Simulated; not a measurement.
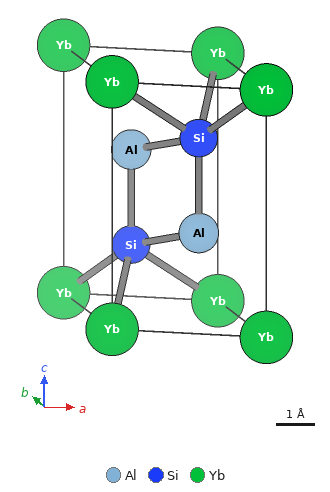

Fig. 1: The input geometry (ball-and-stick view of the cell of the calculation, seen slightly off an axis). An atom can appear more than once, as a periodic image. Near neighbours in the periodic cell (some may lie outside the picture): Al has 4 Si at 2.51 to 2.58 Å; Si has 4 Al at 2.51 to 2.58 Å and 3 Yb at 2.95 Å; Yb has 6 Si at 2.95 Å.

**Single-point calculation, with input and output: YbAl$_{2}$Si$_{2}$**

- system: YbAl$_{2}$Si$_{2}$ (P-3m1, 5 atoms in the cell)
- method: DFT, PBE, plane waves, PAW, spin-polarised

The structure derives from a Materials Project entry.

## Input
```yaml
crystal:
  lattice:
    - [4.1638421457, 0.0, 0.0]
    - [-2.0819210729, 3.6059930756, 0.0]
    - [0.0, 0.0, 6.7351308276]
  atoms:
    - { symbol: Al, position: [0.6666666667, 0.3333333333, 0.3613752323], spin: 0.2 }
    - { symbol: Al, position: [0.3333333333, 0.6666666667, 0.6386247677], spin: 0.2 }
    - { symbol: Si, position: [0.6666666667, 0.3333333333, 0.745105967], spin: 0.2 }
    - { symbol: Si, position: [0.3333333333, 0.6666666667, 0.254894033], spin: 0.2 }
    - { symbol: Yb, position: [0.0, 0.0, 0.0], spin: 0.2 }
  symmetry: { detect: false }
basis:
  ecutwfc: 420
kpoints:
  mp_grid: { grid: [9, 9, 6] }
hamiltonian:
  xc: pbe
scf:
  occupations: { method: gaussian, width: 0.05 }
output:
  forces: true
  eigenvalues: true
  stress: true
magnetization:
  spin_polarized: true
```

Hardware: 8 threads of Arm Neoverse V2, 24 GiB of memory available, shared host.

Launch command:
```bash
dft run input.yaml --threads 8 --pin off --max-ram 14336MiB --backend cpu --events-out ev --progress --plain --runs-dir out
```

## The program's output
```
Warning: where an SCF of this run starts from atoms to list the orders of its open shells, Yb (site 4, from 0) starts with 0.44 μB on its 4f shell, in the place of the 0.20 μB that the deck gives it: an open f shell starts with all that it can hold by Hund's first rule. To start from spheres of the given moment, type scf.initial_density.shell_occupations: []
Engine: dft, aarch64-unknown-linux-gnu
Pseudopotentials: kind: paw
Pseudopotential: Al, paw, valence charge 3, recommended cutoff 420 eV (normal), Al.paw
Pseudopotential: Si, paw, valence charge 4, recommended cutoff 420 eV (normal), Si.paw
Pseudopotential: Yb, paw, valence charge 24, recommended cutoff 420 eV (normal), Yb.paw
Functional definition: PBE
  parameter kappa = 0.804
  parameter beta = 0.06672455060314922
  exchange = pbe_x(kappa = kappa, mu = beta*pi^2/3)
  correlation = pbe_c(beta = beta)
Crystal: 5 atoms, lattice volume = 101.127 Å³
Basis set: ecut = 420 eV, 1985 PW (Γ), exchange–correlation on 60×60×96 points (8 copies of the dense FFT grid, shifted against one another)
Bands: 25, of which v1, the nominal top of the filled ones, is band 19 counted from 1 (18 counted from 0)
Symmetry: 1 space group operations
k-points: 244 of 486 (time reversal used)
Non-local potential: Al, projectors of the file, l = 0: 2, l = 1: 2, l = 2: 1
Non-local potential: Si, projectors of the file, l = 0: 2, l = 1: 2, l = 2: 2
Non-local potential: Yb, projectors of the file, l = 0: 3, l = 1: 2, l = 2: 2, l = 3: 3
PAW form: soft (Blöchl's): semilocal exchange-correlation on the pseudo side does not see the compensation charge
PAW one-centre angular grid: Al, 110 points (default); XC on 64 Gauss nodes
PAW one-centre angular grid: Si, 110 points (default); XC on 64 Gauss nodes
PAW one-centre angular grid: Yb, 590 points (default); XC on 64 Gauss nodes
Initial density: superposition of atomic densities (chi_scale 0.1, normalization cell)
Starting moments: Σ|m| = 1 μB on 5 of 5 sites
Initial wavefunctions: pseudopotential atomic-orbital guess
Functional: x = pbe(κ = 0.804, μ = 0.2195149727645171), c = pbe(β = 0.06672455060314922)
iter 1 solved again at ethr=2.90e-3 eV; its pass at ethr=3.10e-3 eV (dr2=1.10e0 eV) is discarded
SCF iter   1: F=—  HF=-16137.532959 eV  |F-HF|=—  |Δ(HF+E_count)|=         —  Δρ=3.00e-2 (↑3.00e-2 ↓1.91e-2)  dr2=1.11e0  dr2_m=3.87e-1  M=0.099 μB ∫|m|=0.114 μB  β_m=0.30  ethr=2.90e-3  ⟨swp⟩=1.0  Hψ=84884  notcnv=0
Mixer restart at iter 1: flushing history
preconditioner: auto → Kerker (q_TF=auto, 2.318 Å⁻¹)  [metal: Δε(μ)=0.007 eV  Ē_g=4.882 eV  σ=0.050 eV  W_gap=0.08  n_scr=22 (ndim 8)  ℏωp=20.2 eV  f_vac=0.000  D(μ)=2.03/eV (n_scr^D=10)]
spin=Collinear: Kerker preconditioning applied to the charge; magnetization (m = ρ↑ − ρ↓) channel mixes plain (no charge-response kernel on spin).
SCF iter   2: F=—  HF=-16140.238569 eV  |F-HF|=—  |Δ(HF+E_count)|=    2.71e0  Δρ=1.91e-2 (↑1.91e-2 ↓1.73e-2)  dr2=7.21e-1  dr2_m=1.95e-1  M=0.067 μB ∫|m|=0.081 μB  β_m=0.62  ethr=2.90e-3  ⟨swp⟩=2.9  Hψ=19019  notcnv=0
SCF iter   3: F=—  HF=-16143.594892 eV  |F-HF|=—  |Δ(HF+E_count)|=    3.36e0  Δρ=1.45e-2 (↑1.45e-2 ↓1.11e-2)  dr2=6.66e-1  dr2_m=3.99e-3  M=0.029 μB ∫|m|=0.035 μB  β_m=0.48  ethr=1.90e-3  ⟨swp⟩=5.4  Hψ=30222  notcnv=0  defer=1089
SCF iter   4: F=—  HF=-16143.299099 eV  |F-HF|=—  |Δ(HF+E_count)|=   2.96e-1  Δρ=3.96e-3 (↑3.96e-3 ↓3.02e-3)  dr2=6.84e-2  dr2_m=7.39e-4  M=-0.003 μB ∫|m|=0.005 μB  β_m=0.70  ethr=1.75e-3  ⟨swp⟩=3.2  Hψ=30098  notcnv=0  defer=682
SCF iter   5: F=—  HF=-16143.338880 eV  |F-HF|=—  |Δ(HF+E_count)|=   3.98e-2  Δρ=2.09e-3 (↑2.09e-3 ↓1.15e-3)  dr2=1.60e-2  dr2_m=2.64e-4  M=-0.005 μB ∫|m|=0.006 μB  β_m=0.85  ethr=1.80e-4  ⟨swp⟩=3.5  Hψ=27570  notcnv=0  defer=682
SCF iter   6: F=—  HF=-16143.351981 eV  |F-HF|=—  |Δ(HF+E_count)|=   1.31e-2  Δρ=7.94e-4 (↑7.63e-4 ↓7.94e-4)  dr2=4.73e-3  dr2_m=1.73e-6  M=0.000 μB ∫|m|=0.001 μB  β_m=0.93  ethr=4.20e-5  ⟨swp⟩=2.2  Hψ=20726  notcnv=0  defer=682
SCF iter   7: F=—  HF=-16143.353323 eV  |F-HF|=—  |Δ(HF+E_count)|=   1.34e-3  Δρ=2.09e-4 (↑2.09e-4 ↓1.52e-4)  dr2=2.47e-4  dr2_m=4.45e-6  M=0.000 μB ∫|m|=0.001 μB  β_m=0.96  ethr=1.24e-5  ⟨swp⟩=2.1  Hψ=23244  notcnv=0  defer=682
SCF iter   8: F=—  HF=-16143.353324 eV  |F-HF|=—  |Δ(HF+E_count)|=   1.70e-6  Δρ=1.17e-4 (↑6.68e-5 ↓1.17e-4)  dr2=3.62e-5  dr2_m=1.80e-6  M=-0.000 μB ∫|m|=0.000 μB  β_m=0.98  ethr=6.50e-7  ⟨swp⟩=2.0  Hψ=24638  notcnv=0  defer=676
SCF iter   9: F=—  HF=-16143.353374 eV  |F-HF|=—  |Δ(HF+E_count)|=   5.01e-5  Δρ=6.09e-5 (↑5.60e-5 ↓6.09e-5)  dr2=1.67e-5  dr2_m=9.21e-9  M=-0.000 μB ∫|m|=0.000 μB  β_m=0.99  ethr=9.53e-8  ⟨swp⟩=2.0  Hψ=21338  notcnv=0  defer=676
SCF iter  10: F=—  HF=-16143.353384 eV  |F-HF|=—  |Δ(HF+E_count)|=   9.25e-6  Δρ=1.32e-5 (↑1.03e-5 ↓1.32e-5)  dr2=6.56e-7  dr2_m=2.63e-9  M=-0.000 μB ∫|m|=0.000 μB  β_m=1.00  ethr=4.40e-8  ⟨swp⟩=2.2  Hψ=21779  notcnv=0  defer=676
SCF iter  11: F=—  HF=-16143.353383 eV  |F-HF|=—  |Δ(HF+E_count)|=   3.06e-7  Δρ=8.38e-6 (↑8.38e-6 ↓5.91e-6)  dr2=2.31e-7  dr2_m=1.54e-9  M=-0.000 μB ∫|m|=0.000 μB  β_m=1.00  ethr=1.73e-9  ⟨swp⟩=3.1  Hψ=28052  notcnv=0  defer=676
SCF iter  12: F=—  HF=-16143.353384 eV  |F-HF|=—  |Δ(HF+E_count)|=   3.07e-7  Δρ=2.82e-6 (↑2.82e-6 ↓1.98e-6)  dr2=3.24e-8  dr2_m=1.82e-10  M=-0.000 μB ∫|m|=0.000 μB  β_m=0.96  ethr=6.09e-10  ⟨swp⟩=2.4  Hψ=22733  notcnv=0  defer=676
SCF iter  13: F=—  HF=-16143.353384 eV  |F-HF|=—  |Δ(HF+E_count)|=   5.11e-8  Δρ=1.92e-6 (↑1.92e-6 ↓1.83e-6)  dr2=1.66e-8  dr2_m=1.89e-12  M=-0.000 μB ∫|m|=0.000 μB  β_m=0.98  ethr=8.54e-11  ⟨swp⟩=2.0  Hψ=21472  notcnv=0  defer=676
SCF iter  14: F=—  HF=-16143.353384 eV  |F-HF|=—  |Δ(HF+E_count)|=   2.21e-8  Δρ=5.12e-6 (↑5.12e-6 ↓5.05e-6)  dr2=1.10e-7  dr2_m=1.13e-12  M=0.000 μB ∫|m|=0.000 μB  β_m=0.82  ethr=4.38e-11  ⟨swp⟩=2.9  Hψ=23840  notcnv=0  defer=676
SCF iter  15: F=-16143.353384 eV  HF=-16143.353384 eV  |F-HF|=1.10e-8  |Δ(HF+E_count)|=   7.75e-9  Δρ=1.44e-6 (↑1.44e-6 ↓1.42e-6)  dr2=8.75e-9  dr2_m=1.02e-13  M=0.000 μB ∫|m|=0.000 μB  ethr=4.38e-11  ⟨swp⟩=10.5  Hψ=61558  notcnv=0
SCF 1 converged in 15 iterations: F = -16143.353384 eV  dr2 = 8.75e-9
  greatest PAW one-centre occupation: 0.997 electrons in one spin orbital (limit 2), on the Yb atom at site 4 (counted from 0), in its partial waves of l = 0
```

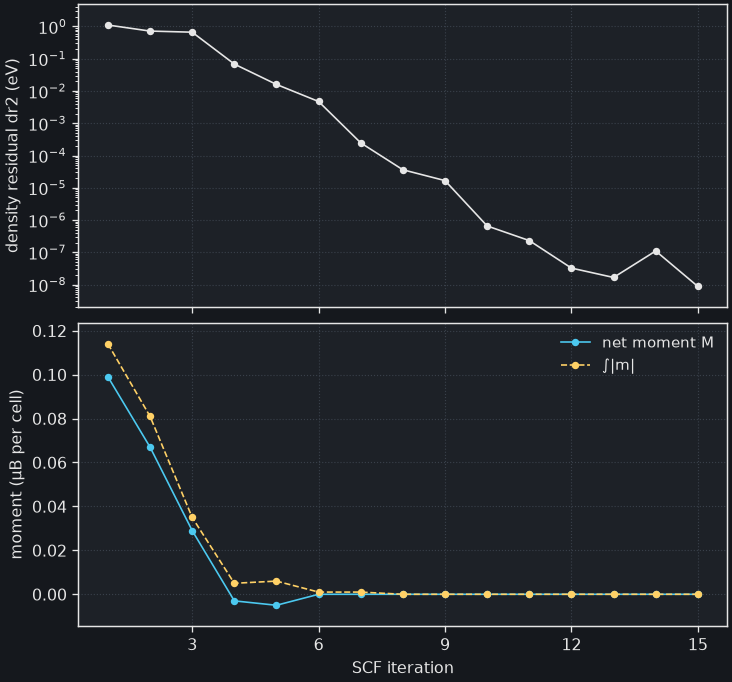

Fig. 2: Convergence of the self-consistent field: density residual dr2 and magnetic moment against the SCF iteration. The residual comes down, with one marked jump up, by a factor of about 7, at step 14. The net moment goes from 0.1 to 0.0 μB per cell, and ∫|m| falls to zero.

```
WARN: the starting moments were not kept: the SCF closed with an absolute magnetisation of 3.0e-7 μB, where they sum to 1 μB in size (5 sites). That is at most 0.1 of that sum. Measured as dr2_m measures the in/out step, that magnetisation stands 1.1e-13 eV from none, at or under the dr2_threshold of 1.0e-7 eV: it is no larger than a step whose dr2_m would equal this threshold. The system may hold no moment; this SCF shows only that its start led to no more than that. To try another start: raise the starting moments (crystal.atoms[].spin, magnetization.per_species, magnetization.initial_magnetization, or on a non-collinear deck that types none of these the spinor_matrix: blocks that start its atoms; where the total moment is fixed, keep their sum and leave initial_magnetization as it is; typed ones take the place of any that the run laid by itself, positive ones on a crystal's lanthanoids without a Hubbard term where scf.initial_density.shell_occupations: [] is typed) or, if the notice of its spin-set hold's release reads "site moments contracting" or "site moments show no strong build", lengthen the hold (scf.mixing.spin_hold: { on: { confirm: 4 } }). Each may lead to a state that holds a moment. A second SCF, from the converged charge density, with the starting moments and any scf.initial_density.shell_occupations laid on it anew, would have followed, and was not run: the deck does not ask for one (magnetization.retry_lost_moments is false, the default). To let it run, set magnetization.retry_lost_moments: true and run the deck again, where that key's refused combinations let it; where memory then withholds it, that run's warning says so.
SCF converged after 15 iterations
Magnetization: 0.0000 μB (19.0000 up, 19.0000 down)
Absolute magnetization: 0.0000 μB (∫|ρ↑−ρ↓|, with the PAW one-centre terms)
Spin contamination: 0.0000 ħ² per cell (⟨S²⟩ above its minimum at these occupations)
Per-site moments (μB) at R_I (Å): [(1.555002835400007e-9, 1.034834102881037), (1.2580095245345113e-9, 1.034834102881037), (-2.140901826091046e-9, 1.034834102881037), (-2.2489735315512847e-9, 1.034834102881037), (2.1148721990796206e-7, 1.2185452498549465)]
Free energy (F): -16143.353384 eV
Harris-Foulkes:  -16143.353384 eV  (|F-HF|=1.10e-8)
Internal energy: -16143.351230 eV  (E = F + TS)
E sigma→0 (E₀):  -16143.352307 eV
Entropy (-TS):   -0.002154 eV (-0.431 meV/atom)
Fermi energy:    8.846699 eV
--- Per-component energies (eV) ---
  E_band       = 17.371970
  E_kinetic    = 484.860281
  E_local      = -7868.288639  (includes V_loc(G=0)·N_el)
  E_nonlocal   = 614.903639
  E_hartree    = 3515.987203
  E_xc         = -355.446696
  E_vxc        = -357.846043  (∫ρ·V_xc dr)
  E_paw        = -9309.785113  (= ΣΔE_a)
  E_vpaw       = 111.757240  (= ΣTr[D̂ρ^β])
  E_aug_tail   = 0.000013  (compensation charges beyond the density's cutoff)
  E_ewald      = -3225.581917
  E_smearing   = -0.002154  (= −TS)
  E_closure    = 0.000000  (closes the sum)
  Σ components = -16143.353384   (vs F -16143.353384, Δ=0.00e0)
--- Forces (eV/Å), atoms counted from 1 ---
  atom   1  Al    -0.00000001     0.00000051    -0.00270848
  atom   2  Al     0.00000001    -0.00000051     0.00270848
  atom   3  Si    -0.00000002     0.00000007    -0.00106784
  atom   4  Si     0.00000003    -0.00000007     0.00106784
  atom   5  Yb    -0.00000000     0.00000000     0.00000000
  max |Σ_I F_I| component: 2.58e-9 eV/Å
--- Stress (GPa, compression-positive) ---
       -0.038267       0.000000       0.000000
        0.000000      -0.038265      -0.000001
        0.000000       0.000001      -0.031365
  P = ⅓ Tr σ = -0.0360 GPa (-0.360 kbar)
--- Band table (eV; the first three rows and the last of 488) ---
  k-point 0 ↑: bands = ["-42.3917", "-14.7983", "-14.6928", "-14.6928", "-1.8760", "0.5621", "3.3398", "7.1032", "7.1032", "8.2614", "8.2614", "8.3336", "8.4988", "8.5720", "8.5720", "8.6594", "8.9407", "9.3171", "9.3171", "10.1609", "10.3119", "10.5618", "10.5618", "11.3809", "11.3809"]
  k-point 1 ↑: bands = ["-42.3917", "-14.7984", "-14.6928", "-14.6928", "-1.8026", "0.2986", "3.7509", "7.1668", "7.1668", "8.1887", "8.2176", "8.2176", "8.4654", "8.5742", "8.5742", "8.6594", "8.7835", "9.0833", "9.0833", "9.4405", "10.5453", "10.5453", "10.8242", "11.3492", "11.3492"]
  k-point 2 ↑: bands = ["-42.3917", "-14.7986", "-14.6927", "-14.6927", "-1.6132", "-0.1814", "4.6868", "7.2320", "7.3442", "7.3442", "8.0477", "8.0477", "8.4785", "8.5782", "8.5782", "8.6469", "8.6594", "8.7903", "8.7903", "9.2513", "10.3161", "10.3161", "10.8785", "11.9956", "11.9956"]
  k-point 243 ↓: bands = ["-42.3897", "-14.7805", "-14.7774", "-14.7198", "-0.3144", "1.1609", "3.0504", "4.3165", "5.5906", "5.7282", "7.0183", "7.3982", "8.5528", "8.5785", "8.5917", "8.5943", "8.5985", "8.6108", "8.6660", "9.3648", "10.6611", "11.1590", "12.0772", "12.4804", "12.8476"]
```

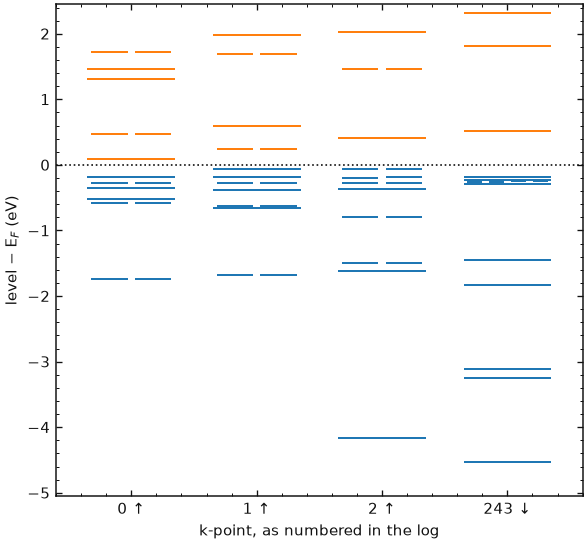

Fig. 3: Kohn–Sham levels near the Fermi level (dotted) at the few k-points that the log prints; levels within 0.02 eV of each other stand side by side. The system is metallic on the full mesh.

## Summary

- outcome: converged
- space group (tolerance 0.01 Å): P-3m1 (164)
- electrons treated: 38
- free energy: −16143.3534 eV
- Fermi energy: 8.847 eV
- gap on the k-point mesh: none (metallic)
- net moment of the cell: 0.00 μB
- integrated absolute moment: 0.00 μB
- pressure: −0.04 GPa
- largest force (length of the vector): 0.003 eV/Å
- wall time: 26 s (CPU time 3.3 min)
- peak memory: 1.2 GiB

Settings chosen away from the usual ones: crystal.symmetry set to {"detect": false}; magnetization set to {"spin_polarized": true}. Warnings of the run: some starting moments were not kept.
